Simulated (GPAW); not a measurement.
# CsH: electron bands

CsH in the cubic space group Fm3̄m; a = 6.376 Å. These bands were computed with LDA in GPAW (a plane-wave cutoff of 600 eV). Dots are the computed points. Zero is the top of the valence band.

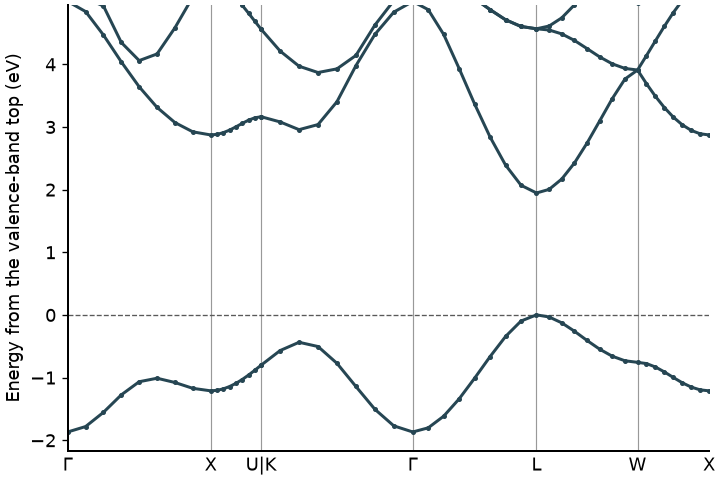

Both band edges lie at L on this path. The gap is 1.95 eV and direct on this path, to within 0.01 eV. The uppermost valence band stands alone and spans 1.9 eV. LDA as a rule gives too small a gap, so the measured one is probably larger. Spin–orbit coupling isn't included.

| point | highest filled (eV) | lowest empty (eV) | difference (eV) |
| --- | --- | --- | --- |
| Γ | −1.87 | 5.00 | 6.87 |
| X | −1.21 | 2.87 | 4.08 |
| U | −0.80 | 3.16 | 3.96 |
| K | −0.80 | 3.16 | 3.96 |
| L | 0.00 | 1.95 | 1.95 |
| W | −0.76 | 3.91 | 4.67 |

Some of these levels lie outside the frame of the plot.

Wall times in the study that this comes from, which may hold more runs than are used here (GPAW, LDA, CsH, 2 atoms, cutoff 600 eV), all on 4 MPI ranks of Arm Neoverse V2, shared host:

| run | k-mesh | wall time |
| --- | --- | --- |
| SCF | 6×6×6 | 4.2 s |
| bands | – | 7 s |

Each time is that of one step. Some steps read the files of earlier runs, which need not all be listed here.
